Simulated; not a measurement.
# SiC: single points about a listed cell

A set of self-consistent runs on SiC under moves of single atoms, swapped elements, other functionals, to map its energy surface near the listed cell.

Program: an electronic-structure code. Level of theory: DFT PBE, scalar-relativistic, plane waves, PAW. These are calculated values, not measurements.

2 further runs of the same task are left out: 1 for a known fault of the program, 1 set aside as unsound or not needed.

## Step 1: Starting point

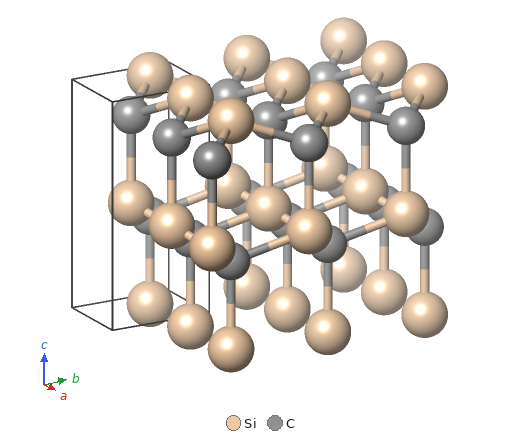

Start, viewed slightly off an axis; silicon light orange, carbon grey. 3×3×1 cells are drawn. Atoms on the faces are drawn again on the opposite ones.

Structure file:

```
Si C
1.0
     3.07600    0.00000    0.00000
    -1.53800    2.66389    0.00000
     0.00000    0.00000    5.04800
Si C
2 2
Direct
  0.33333 0.66667 0.00000
  0.66667 0.33333 0.50000
  0.33333 0.66667 0.38500
  0.66667 0.33333 0.88500
```

The structure comes from the Crystallography Open Database.

## Step 2: Functional and cell changed: LDA

The change: strain xx, yy, zz, yz, xz, xy = -4.8, -4.8, -1.8, +0.0, +0.0, +0.0 %; atoms moved by 0.06 Å root mean square, at most 0.06 Å.

input.yaml

```yaml
crystal:
  lattice:
    - [2.929180812, 0.0, 0.0]
    - [-1.464590406, 2.5367449955, 0.0]
    - [0.0, 0.0, 4.95849896]
  atoms:
    - { symbol: Si, position: [0.3333333333, 0.6666666667, 0.0118858954] }
    - { symbol: Si, position: [0.6666666667, 0.3333333333, 0.5118858954] }
    - { symbol: C, position: [0.3333333333, 0.6666666667, 0.3731141046] }
    - { symbol: C, position: [0.6666666667, 0.3333333333, 0.8731141046] }
basis:
  ecutwfc: 420
kpoints:
  mp_grid: { grid: [12, 12, 6] }
hamiltonian:
  xc: lda
scf:
  occupations: { method: gaussian, width: 0.02 }
output:
  forces: true
  stress: true
  eigenvalues: true
  populations: true
```

Launch:

```bash
> dft run input.yaml --threads 1 --pin off --max-ram 1331MiB --backend cpu --events-out ev --progress --plain --runs-dir out
```

Standard output, shortened:

```text
Warning: RAYON_NUM_THREADS=1 ignored (pool sized by the plan → 1); use --threads N
[...]
Pseudopotentials: kind: paw
Pseudopotential: Si, paw, valence charge 4, recommended cutoff 420 eV (normal), Si.paw
Pseudopotential: C, paw, valence charge 4, recommended cutoff 420 eV (normal), C.paw
Functional definition: SPW92
[...]
Crystal: 4 atoms, lattice volume = 36.845 Å³
Basis set: ecut = 420 eV, 713 PW (Γ)
Bands: 12, of which v1, the nominal top of the filled ones, is band 8 counted from 1 (7 counted from 0)
Symmetry: 12 space group operations
Space group: P63mc (ITA 186), of the structure as read, at distance tolerance 3.3e-5 Å
k-points: 76 of 864 (time reversal used)
[...]
SCF iter   1: F=—  HF=-1704.006294 eV  |F-HF|=—  |Δ(HF+E_count)|=         —  Δρ=7.91e-3  dr2=1.94e-2  ethr=1.77e-3  ⟨swp⟩=5.6  Hψ=6185  notcnv=0
[...]
SCF iter   6: F=-1704.000031 eV  HF=-1704.000031 eV  |F-HF|=1.82e-10  |Δ(HF+E_count)|=   1.35e-9  Δρ=1.37e-6  dr2=2.45e-10  ethr=9.97e-11  ⟨swp⟩=1.8  Hψ=2935  notcnv=0
[...]
SCF converged after 6 iterations
Free energy (F): -1704.000031 eV
[...]
E sigma→0 (E₀):  -1704.000031 eV
Fermi energy:    11.834099 eV
[...]
--- Forces (eV/Å), atoms counted from 1 ---
  atom   1  Si    -0.00000000    -0.00000000    -1.23459295
  atom   2  Si     0.00000000     0.00000000    -1.23459295
  atom   3  C     -0.00000000     0.00000000     1.23460668
  atom   4  C     -0.00000000     0.00000000     1.23460668
[...]
--- Stress (GPa, compression-positive) ---
       29.308938      -0.000000      -0.000000
       -0.000000      29.308938       0.000000
       -0.000000       0.000000      21.229909
  P = ⅓ Tr σ = 26.6159 GPa (266.159 kbar)
--- Band table (eV; the first three rows and the last of 76) ---
  k-point 0: bands = ["-5.4982", "-1.5952", "1.2264", "9.9354", "9.9354", "10.2281", "11.1982", "11.1982", "17.2096", "17.5962", "18.5248", "18.5248"]
[...]
--- Löwdin populations: 4 sites ---
  site symbol       q [e]
     0     Si      2.8792
     1     Si      2.8792
     2      C      5.0381
     3      C      5.0381
  spilling = 0.010345 (of n_electrons = 16.000000)
```

Run time: 11 s. Hardware: 1 thread of an x86-64 CPU, shared host; peak memory 0.34 GiB.

Site by site:

```
atom  Löwdin electrons
 Si1              2.88
 Si2              2.88
  C3              5.04
  C4              5.04
```

The Löwdin counts miss 0.17 of the 16 electrons, which the atomic orbitals do not span, so they are no charges.

## Step 3: Substitution of an element, cell strained: Si → Pb, first probe

Against the listed cell: Pb takes all sites of Si, and lengths are scaled by 1.112 as a first guess of the size; strain xx, yy, zz, yz, xz, xy = -5.9, -5.9, +3.1, +0.0, +0.0, +0.0 %; atoms moved by 0.15 Å root mean square, at most 0.15 Å.

input.yaml

```yaml
crystal:
  lattice:
    - [3.2197377932, 0.0, 0.0]
    - [-1.6098688966, 2.7883747225, 0.0]
    - [0.0, 0.0, 5.7892299636]
  atoms:
    - { symbol: Pb, position: [0.3333333333, 0.6666666667, 0.0297147385] }
    - { symbol: Pb, position: [0.6666666667, 0.3333333333, 0.5297147385] }
    - { symbol: C, position: [0.3333333333, 0.6666666667, 0.3552852615] }
    - { symbol: C, position: [0.6666666667, 0.3333333333, 0.8552852615] }
basis:
  ecutwfc: 420
kpoints:
  mp_grid: { grid: [6, 6, 4] }
hamiltonian:
  xc: pbe
scf:
  occupations: { method: gaussian, width: 0.1 }
output:
  forces: true
  stress: true
  eigenvalues: true
```

Launch:

```bash
> dft run input.yaml --threads 1 --pin off --max-ram 1331MiB --backend cpu --events-out ev --progress --plain --runs-dir out
```

Standard output, shortened:

```text
Warning: RAYON_NUM_THREADS=1 ignored (pool sized by the plan → 1); use --threads N
[...]
[... 1 set-up line as earlier in the session ...]
Pseudopotential: Pb, paw, valence charge 14, recommended cutoff 420 eV (normal), Pb.paw
[... 1 set-up line as earlier in the session ...]
Functional definition: PBE
[...]
Crystal: 4 atoms, lattice volume = 51.975 Å³
Basis set: ecut = 420 eV, 1015 PW (Γ), exchange–correlation on 48×48×80 points (8 copies of the dense FFT grid, shifted against one another)
Bands: 22, of which v1, the nominal top of the filled ones, is band 18 counted from 1 (17 counted from 0)
[... 1 set-up line as earlier in the session ...]
Space group: P63mc (ITA 186), of the structure as read, at distance tolerance 3.7e-5 Å
k-points: 21 of 144 (time reversal used)
[...]
SCF iter   1: F=—  HF=-24303.673572 eV  |F-HF|=—  |Δ(HF+E_count)|=         —  Δρ=6.74e-3  dr2=1.55e-2  ethr=1.77e-3  ⟨swp⟩=8.4  Hψ=2735  notcnv=0
[...]
SCF iter   6: F=-24303.669164 eV  HF=-24303.669164 eV  |F-HF|=9.43e-9  |Δ(HF+E_count)|=   1.53e-7  Δρ=7.04e-6  dr2=2.49e-8  ethr=2.78e-10  ⟨swp⟩=11.1  Hψ=2777  notcnv=0
[...]
SCF converged after 6 iterations
Free energy (F): -24303.669164 eV
[...]
E sigma→0 (E₀):  -24303.669080 eV
Entropy (-TS):   -0.000168 eV (-0.042 meV/atom)
Fermi energy:    17.625857 eV
[...]
--- Forces (eV/Å), atoms counted from 1 ---
  atom   1  Pb    -0.00000000    -0.00000000    -4.88727871
  atom   2  Pb     0.00000000    -0.00000000    -4.88727871
  atom   3  C     -0.00000000     0.00000000     4.88730410
  atom   4  C      0.00000000     0.00000000     4.88730410
[...]
--- Stress (GPa, compression-positive) ---
       68.098021      -0.000000       0.000000
       -0.000000      68.098021       0.000000
        0.000000       0.000000     102.061699
  P = ⅓ Tr σ = 79.4192 GPa (794.192 kbar)
--- Band table (eV; the first three rows and the last of 21) ---
[... band rows left out ...]
[...]
```

It took 7.9 s on 1 thread of an x86-64 CPU, shared host; peak memory 0.35 GiB.

## Step 4: One element swapped, cell strained: Si → Pb

Changes to input.yaml since step 3:

```diff
@@ -13,3 +13,3 @@
 kpoints:
-  mp_grid: { grid: [6, 6, 4] }
+  mp_grid: { grid: [12, 12, 6] }
 hamiltonian:
@@ -17,3 +17,3 @@
 scf:
-  occupations: { method: gaussian, width: 0.1 }
+  occupations: { method: gaussian, width: 0.01 }
 output:
@@ -22 +22,6 @@
   eigenvalues: true
+  populations: true
+  write_density: true
+  write_potential: true
+  elf: true
+  volumetric_format: npy
```

Launch:

```bash
> dft run input.yaml --threads 1 --pin off --max-ram 1331MiB --backend cpu --events-out ev --progress --plain --runs-dir out
```

Standard output, shortened:

```text
Warning: RAYON_NUM_THREADS=1 ignored (pool sized by the plan → 1); use --threads N
[...]
[... 4 set-up lines as earlier in the session ...]
[...]
Crystal: 4 atoms, lattice volume = 51.975 Å³
Basis set: ecut = 420 eV, 1015 PW (Γ), exchange–correlation on 48×48×80 points (8 copies of the dense FFT grid, shifted against one another)
Bands: 22, of which v1, the nominal top of the filled ones, is band 18 counted from 1 (17 counted from 0)
[... 2 set-up lines as earlier in the session ...]
k-points: 76 of 864 (time reversal used)
[...]
SCF converged after 6 iterations
Free energy (F): -24303.687685 eV
[...]
E sigma→0 (E₀):  -24303.687685 eV
Fermi energy:    17.609035 eV
[...]
--- Forces (eV/Å), atoms counted from 1 ---
  atom   1  Pb    -0.00000000    -0.00000000    -4.88707028
  atom   2  Pb     0.00000000    -0.00000000    -4.88707028
  atom   3  C     -0.00000000     0.00000000     4.88706569
  atom   4  C      0.00000000     0.00000000     4.88706569
[...]
--- Stress (GPa, compression-positive) ---
       68.111114      -0.000000       0.000000
       -0.000000      68.111114       0.000000
        0.000000       0.000000     102.361831
  P = ⅓ Tr σ = 79.5280 GPa (795.280 kbar)
--- Band table (eV; the first three rows and the last of 76) ---
[... band rows left out ...]
[...]
--- Löwdin populations: 4 sites ---
  site symbol       q [e]
     0     Pb     12.9006
     1     Pb     12.9006
     2      C      4.9522
     3      C      4.9522
  spilling = 0.008178 (of n_electrons = 36.000000)
```

Wall time 35 s (1 thread of an x86-64 CPU, shared host); peak memory 0.39 GiB.

By site:

```
atom  Löwdin electrons
 Pb1             12.90
 Pb2             12.90
  C3              4.95
  C4              4.95
```

The Löwdin counts miss 0.29 of the 36 electrons, which the atomic orbitals do not span, so they are no charges.

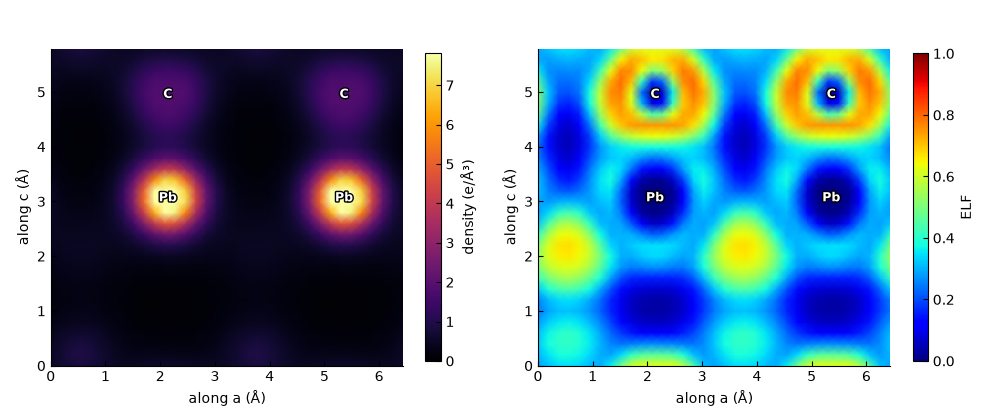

Density (left) and ELF (right) in a lattice plane of the grid's cell (edges 3.22 and 5.79 Å, at 0.333 of the third edge), which holds Pb and C. Only atoms in the plane are labelled; the density scale stops at 7.81 e/Å³. Both are smooth fields of the valence electrons: close to the nuclei they are not physical.

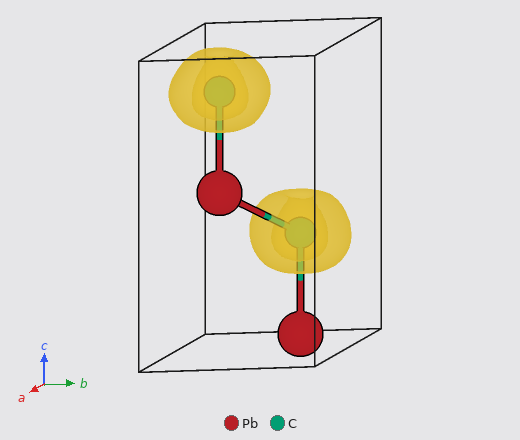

Surface of ELF = 0.69, drawn in one cell.

Outside the cores ELF peaks at 0.82 in the shell around C, 0.7 Å from C; 0.75 on the C–Pb line, 0.6 Å from C.

## Step 5: Variant: xc revpbe, occupations.method tetrahedron_uncorrected, chi_scale 0.0, width left out

Changes to input.yaml since step 4:

```diff
@@ -15,13 +15,9 @@
 hamiltonian:
-  xc: pbe
+  xc: revpbe
 scf:
-  occupations: { method: gaussian, width: 0.01 }
+  occupations: { method: tetrahedron_uncorrected }
+  initial_density: { chi_scale: 0.0 }
 output:
   forces: true
+  eigenvalues: true
   stress: true
-  eigenvalues: true
-  populations: true
-  write_density: true
-  write_potential: true
-  elf: true
-  volumetric_format: npy
```

Launch:

```bash
> dft run input.yaml --threads 1 --pin off --max-ram 1331MiB --backend cpu --events-out ev --progress --plain --runs-dir out
```

Standard output, shortened:

```text
Warning: RAYON_NUM_THREADS=1 ignored (pool sized by the plan → 1); use --threads N
[...]
[... 3 set-up lines as earlier in the session ...]
Functional definition: revPBE
[...]
Crystal: 4 atoms, lattice volume = 51.975 Å³
Basis set: ecut = 420 eV, 1015 PW (Γ), exchange–correlation on 48×48×80 points (8 copies of the dense FFT grid, shifted against one another)
Bands: 22, of which v1, the nominal top of the filled ones, is band 18 counted from 1 (17 counted from 0)
[... 2 set-up lines as earlier in the session ...]
k-points: 76 of 864 (time reversal used)
[...]
SCF iter   1: F=—  HF=-24331.658075 eV  |F-HF|=—  |Δ(HF+E_count)|=         —  Δρ=1.51e-1  dr2=1.60e1  ethr=3.10e-3  ⟨swp⟩=8.6  Hψ=10206  notcnv=0
[...]
SCF iter   8: F=-24326.987412 eV  HF=-24326.987412 eV  |F-HF|=2.19e-8  |Δ(HF+E_count)|=   5.25e-7  Δρ=6.55e-6  dr2=2.27e-8  ethr=2.78e-10  ⟨swp⟩=7.7  Hψ=7706  notcnv=0
[...]
SCF converged after 8 iterations
Free energy (F): -24326.987412 eV
[...]
E sigma→0 (E₀):  -24326.987412 eV
Fermi energy:    17.549613 eV
[...]
--- Forces (eV/Å), atoms counted from 1 ---
  atom   1  Pb    -0.00000000    -0.00000000    -4.90401890
  atom   2  Pb     0.00000000    -0.00000000    -4.90401890
  atom   3  C     -0.00000000     0.00000000     4.90406020
  atom   4  C      0.00000000     0.00000000     4.90406020
[...]
--- Stress (GPa, compression-positive) ---
       70.698925      -0.000000       0.000000
       -0.000000      70.698925       0.000000
        0.000000       0.000000     105.670336
  P = ⅓ Tr σ = 82.3561 GPa (823.561 kbar)
--- Band table (eV; the first three rows and the last of 76) ---
[... band rows left out ...]
[...]
```

It took 28 s on 1 thread of an x86-64 CPU, shared host; peak memory 0.38 GiB.

```
    run     ending   energy change  pressure (GPa)  gap (eV)  force (eV/Å)  cycles  time
 step 4  converged               -            79.5      0.28          4.89       6  35 s
variant  converged  not comparable            82.4      0.27          4.90       8  28 s
```

A change of functional puts the total energy on another scale; the pressure goes from 79.5 to 82.4 GPa. The smearing changed too.

(Continued in part 2 of 2.)
